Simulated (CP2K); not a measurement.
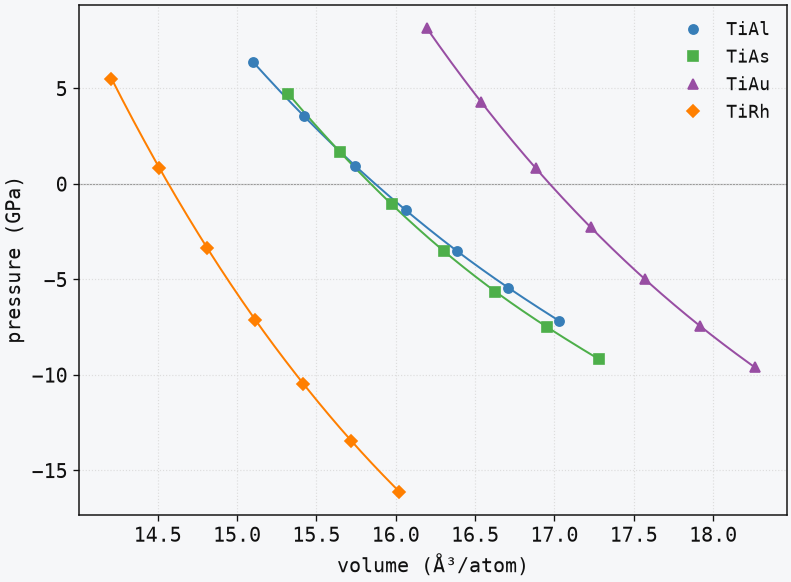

How it was computed, with CP2K 2026.2: DFT in Gaussian orbitals with a plane-wave density, no spin polarisation; energies at scaled volumes of the given cell, shape and fractions fixed, counted from the fit's minimum, third-order Birch-Murnaghan fit. Level: PBEsol.

```csv
setting,value
occupations,Fermi–Dirac
potentials,GTH PBE with UZH TZVP basis
```

Caption: Pressure against volume, with one curve for each compound, for TiAl, TiAs, TiAu and TiRh (all in space group Pm-3m (No. 221)).

Settings that differ: TiAl: density cutoff 6120 eV, k mesh 8×8×8, smearing width 0.05 eV; TiAs: density cutoff 6120 eV, k mesh 8×8×8, smearing width 0.01 eV; TiAu: density cutoff 6800 eV, k mesh 8×8×8, smearing width 0.05 eV; TiRh: density cutoff 6120 eV, k mesh 9×9×9, smearing width 0.05 eV.

The fitted equilibrium volumes, smallest first, are TiRh 14.567, TiAs 15.838, TiAl 15.872, TiAu 16.971 Å³/atom. The fitted bulk moduli, smallest first, are TiAl 116.6, TiAs 128.7, TiAu 156.0, TiRh 211.9 GPa. For TiAl, the pressure falls from 6.39 GPa at volume 15.10 Å³/atom to −7.16 GPa at 17.03 Å³/atom, and changes sign near 15.88 Å³/atom. For TiAs, the pressure falls from 4.72 GPa at volume 15.32 Å³/atom to −9.17 GPa at 17.28 Å³/atom, and changes sign near 15.85 Å³/atom. For TiAu, the pressure falls from 8.18 GPa at volume 16.19 Å³/atom to −9.59 GPa at 18.26 Å³/atom, and changes sign near 16.97 Å³/atom.

Keep in mind: spin-orbit coupling left out, heavy elements (TiAu).

Time and hardware: 4 timed runs behind this (PBEsol equation of state; inputs of 2 atoms) took 3.9 to 11 min of wall time each, on one thread of Arm Neoverse V2 or Intel Xeon Platinum 8259CL (Skylake/Cascade Lake). The hosts were shared, so the times are rough.
